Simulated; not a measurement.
# Lu_B in BP (F-43m), charge 0, part 2 of 2

How does the lattice of BP (F-43m) respond to Lu_B at charge 0, and which states lie at the filling edge? The model is a cell of 54 host atoms with 1 B taken out and 1 Lu put in.

Plane-wave PAW DFT, r2SCAN; relaxation and single points of a defect supercell.

So far: Starting point; Relaxing the atoms, r2SCAN.

### Step 3. Levels and charges at this geometry

Level of this step: plane-wave PAW DFT, r2SCAN; single point of a neutral defect supercell on the structure relaxed with r2SCAN; PAW set soft_1.

This run also reports how far each state near the gap is spread.

Input file q0.point/input.yaml:

```yaml
crystal:
  checkpoint: "../q0.relax.run"
  host: checkpoint
basis:
  ecutwfc: 500
  xc_grid: 2
hamiltonian:
  xc: r2scan
  pseudopotentials: { kind: paw, paw: { folder: soft_1 } }
kpoints:
  mp_grid: { grid: [2, 2, 2], shift: [0.5, 0.5, 0.5] }
scf:
  occupations: { method: fixed }
  max_iter: 60
output:
  forces: true
  eigenvalues: true
  charged_corrections:
    epsilon: 9.31
    static_epsilon: 9.42
    defect_position: [0.666667, 0.333333, 0.666667]
  eigenstates: { localisation: true }
  populations: true
  band_densities: [{ bands: [v1, v1] }, { bands: [c1, c1] }]
  write_density: true
  write_potential: true
  volumetric_format: npy
  elf: true
checkpoint:
  read: "../q0.relax.run"
  write: "../q0.point.run"
  compress: false
  write_wavefunctions: false
  write_every: 100000
```

Started as:

```sh
> dft run input.yaml --threads 4 --pin off --max-ram 7536MiB --backend cpu --events-out ev --progress --plain --runs-dir out
```

Numbers of over 12 decimals in the logs are rounded to 6 here.

Log:

```text
[...]
crystal.checkpoint: the structure is that of <dir>, a `relax` run, at its step 13: its result, under r2scan at a charge of 0 e; 54 atoms read, 0 with a starting moment; crystal.structure_sha256 for this input is
Lu: projections on atomic orbitals take those of the free atom [Kr 4d10] 4f14 5s2 5p6 5d1 6s2, of charge +0.00 (hamiltonian.pseudopotentials.projection_atoms); the dataset's partial waves leave at most 4.6e-5 of an orbital's norm unspanned inside its sphere
[...]
Crystal: 54 atoms, lattice volume = 630.129 Å³
Basis set: ecut = 500 eV, 16049 PW (Γ), exchange–correlation on 144×144×144 points (8 copies of the dense FFT grid, shifted against one another)
Bands: 173, of which v1, the nominal top of the filled ones, is band 119 counted from 1 (118 counted from 0)
Symmetry: 1 space group operations
[...]
k-points: 4 of 8 (time reversal used)
[...]
SCF iter   1: F=—  HF=-39333.019752 eV  |F-HF|=—  |Δ(HF+E_count)|=         —  Δρ=7.91e-7  dr2=2.11e-9  dr2_τ=7.36e-11  ethr=3.82e-12  ⟨swp⟩=3.0  Hψ=1632  notcnv=0
[...]
SCF iter   2: F=-39333.019752 eV  HF=-39333.019752 eV  |F-HF|=5.82e-11  |Δ(HF+E_count)|=  9.90e-10  Δρ=5.10e-7  dr2=7.74e-10  dr2_τ=3.15e-11  ethr=1.00e-12  ⟨swp⟩=8.8  Hψ=3486  notcnv=0
SCF 1 converged in 2 iterations: F = -39333.019752 eV  dr2 = 7.74e-10
[...]
SCF converged after 2 iterations
Free energy (F): -39333.019752 eV
[...]
Internal energy: -39333.019752 eV  (E = F + TS)
E sigma→0 (E₀):  -39333.019752 eV
Fermi energy:    10.267851 eV
[...]
--- Forces (eV/Å), atoms counted from 1 ---
  atom   1  B      0.00038259     0.00330264     0.00023650
  atom   2  P     -0.01292233     0.00555085     0.00439792
  [... 2 atoms left out ...]
  atom   5  B     -0.00361282     0.00345218    -0.00511700
  [... 16 atoms left out ...]
  atom  22  P      0.01216460    -0.00756715     0.00807645
  [... 1 atom left out ...]
  atom  24  P      0.01631979    -0.00186293    -0.00512635
  [... 3 atoms left out ...]
  atom  28  P     -0.00180183     0.00393624     0.00810686
  [... 6 atoms left out ...]
  atom  35  B      0.00192587     0.00003634    -0.00083272
  [... 1 atom left out ...]
  atom  37  B     -0.00998257    -0.00133881     0.00462872
  [... 2 atoms left out ...]
  atom  40  P      0.00056978    -0.00303679     0.00136103
  [... 6 atoms left out ...]
  atom  47  Lu    -0.00094829    -0.00847615    -0.00310364
  [... 3 atoms left out ...]
  atom  51  B      0.00139304    -0.00504936     0.00252222
  [... 1 atom left out ...]
  atom  53  B      0.00527373    -0.00066530     0.00272809
  [... 1 atom left out ...]
  max |Σ_I F_I| component: 6.07e-3 eV/Å
--- Band table (eV) ---
[...]
[... further k-points left out ...]
--- Löwdin populations: 54 sites ---
  site symbol       q [e]
     0      B      3.6361
     1      P      4.2454
  [... 2 atoms left out ...]
     4      B      3.6337
  [... 16 atoms left out ...]
    21      P      4.5491
  [... 1 atom left out ...]
    23      P      4.5527
  [... 3 atoms left out ...]
    27      P      4.5981
  [... 6 atoms left out ...]
    34      B      3.6438
  [... 1 atom left out ...]
    36      B      3.6336
  [... 2 atoms left out ...]
    39      P      4.5527
  [... 6 atoms left out ...]
    46     Lu     24.6421
  [... 3 atoms left out ...]
    50      B      3.6436
  [... 1 atom left out ...]
    52      B      3.6492
  [... 1 atom left out ...]
  spilling = 0.008019 (of n_electrons = 238.000000)
--- Band densities, each state counted as filled ---
  window                                       electrons  max residual (eV)  cut levels
  bands: [v1, v1]                               2.000000             3.5e-9           0
  bands: [c1, c1]                               2.000000             6.1e-5           0
```

Elapsed: 29 s, on 4 threads of Arm Neoverse V1, shared host; peak memory 2.8 GiB; 1.9 min of CPU time.

From eigenstates.tsv, first k-point; energies on the run's zero. The participation number counts the atoms that a state is spread over, of 54; bands count from 0.

```csv
spin,band,energy (eV),occupation,participation,largest share on,share
both,113,8.511,2.00,43.6,B45,0.04
both,114,8.902,2.00,35.2,P28,0.08
both,115,9.078,2.00,42.5,P40,0.05
both,116,9.544,2.00,20.9,P22,0.17
both,117,9.909,2.00,25.7,Lu47,0.09
both,118,10.029,2.00,19.8,P40,0.12
both,119,11.336,0.00,25.6,Lu47,0.13
both,120,11.562,0.00,48.1,Lu47,0.05
both,121,11.632,0.00,51.1,P22,0.03
both,122,11.839,0.00,45.2,Lu47,0.04
both,123,11.944,0.00,42.5,P48,0.04
```

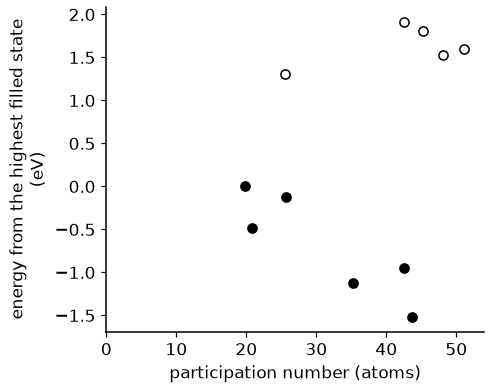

States next to the filling edge at the first k-point: energy against spread. Filled marks are occupied, open marks empty.

Under r2SCAN at the first k-point of a 2×2×2 shifted mesh, the highest filled state is spread over 20 of 54 atoms, and the lowest empty one, 1.31 eV above it, is spread over 26 of 54 atoms.

Löwdin populations of the atoms near the centre, and their excess over far atoms of the same element, which can also hold differences between inequivalent host sites (the log counts sites from 0):

```csv
atom,distance from the centre (Å),electrons,excess
Lu47,0.81,24.642,-
P28,1.91,4.598,0.326
P40,2.30,4.553,0.280
P24,2.30,4.553,0.280
P22,2.87,4.549,0.277
B53,3.14,3.649,0.015
B51,3.20,3.644,0.009
B35,3.21,3.644,0.009
```

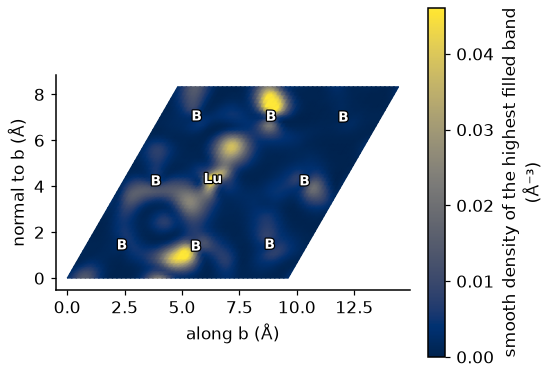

Smooth density of the highest filled band in the bc plane at fractional x = 0.667, through the centre, with atoms of B and Lu within 0.45 Å of it.

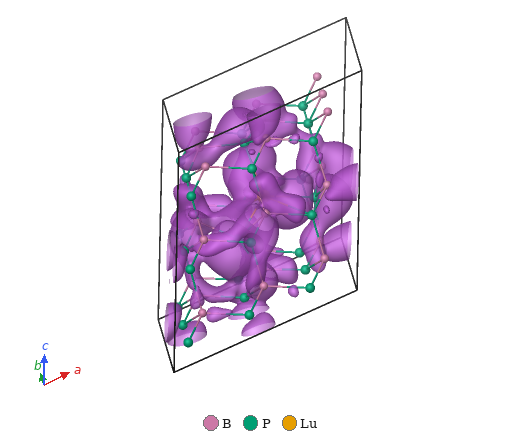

Surface of smooth density of the highest filled band = 0.0045 Å⁻³, which holds about 70 % of the integral of its size.

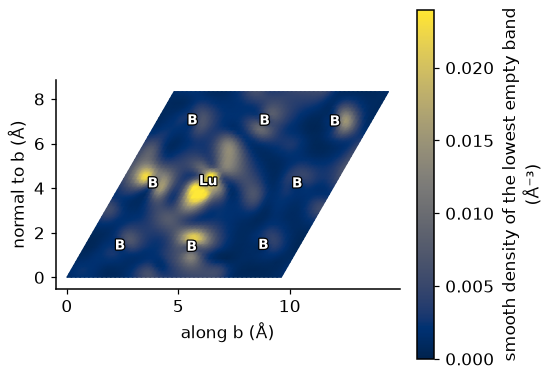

Smooth density of the lowest empty band in the bc plane at fractional x = 0.667, through the centre, with atoms of B and Lu within 0.45 Å of it.

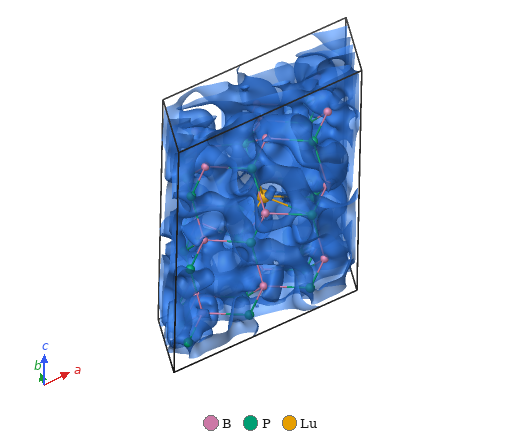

Surface of smooth density of the lowest empty band = 0.0027 Å⁻³, which holds about 70 % of the integral of its size.

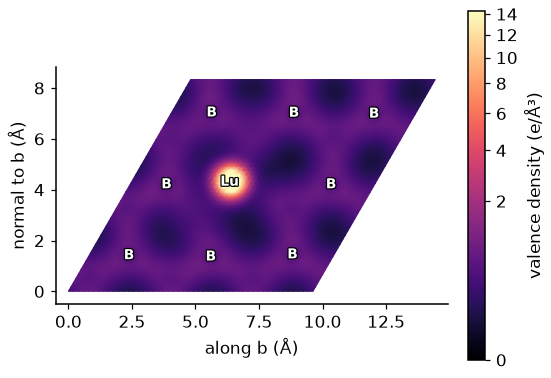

Valence density in the bc plane at fractional x = 0.667, through the centre, with atoms of B and Lu within 0.45 Å of it. It is the smooth field of the valence electrons, not physical close to the nuclei. The colour scale is stretched toward low values.

From the caveats of place-levels on the r2SCAN run of this state at a 2×2×2 shifted mesh, each cut to its opening words:

- charge 0: its alignment with the host at atomic sites is doubtful: the mean over the far sites moves by +0.0687 eV from their farther parts to their nearer, more than [...]

### Step 4. Summary of results

- charge: 0
- total moment: none, the run has no spin polarisation
- energy gained in the first finished relaxation of this state as set up: 13.60 eV, from the randomly displaced start
- largest displacement from the ideal sites: 0.91 Å
- neighbours of Lu47: P 2.39, P 2.39, P 2.41, B 2.55, P 2.66, B 2.79, B 2.79 Å
- move of Lu47 off its site: 0.81 Å
- highest filled state at the first k-point: spread over 20 of 54 atoms
- lowest empty state at the first k-point: 1.31 eV above it, spread over 26 of 54 atoms

At charge 0 the cell relaxes by 13.60 eV from its start (a figure that depends in part on that start) in its first finished relaxation; after the last one (r2SCAN) atoms stand up to 0.91 Å from the ideal sites; at the first k-point the highest filled state is spread over 20 of 54 atoms and the lowest empty one lies 1.31 eV above it. place-levels (r2SCAN) holds charge 0 at 0 μB, and puts (+1/0) at 0.28 eV and (0/−1) at 1.50 eV (with band filling) above the valence top, with a gap of 1.41 eV. The energy fell by 13.604 eV from the randomly displaced start; against the sites as typed, P22 ends farthest off, by 0.91 Å, once the mean shift is taken out. Lu47 ends 0.81 Å from where it was put, so the defect's name tells the start alone. Keep in mind: r2SCAN makes the gap too small and tends to spread out bound carriers; spin–orbit coupling, which can matter with heavy atoms, is left out.

[Logs are printed without paths, hosts, clocks, repeated set-up lines and the standing remarks that a program may print on its own settings, such as how far it seeks lower states.]

[Hosts, paths, dates, database ids (printed as entryN), source tags and the programs' standing remarks are cut or masked in the printed files.]

[A defect's name tells the site on which it was built; relaxed atoms can leave that site.]

[For some hosts the program warned that the k-mesh of the response run may be too coarse for force constants and the static dielectric constant; such warnings are not shown here.]
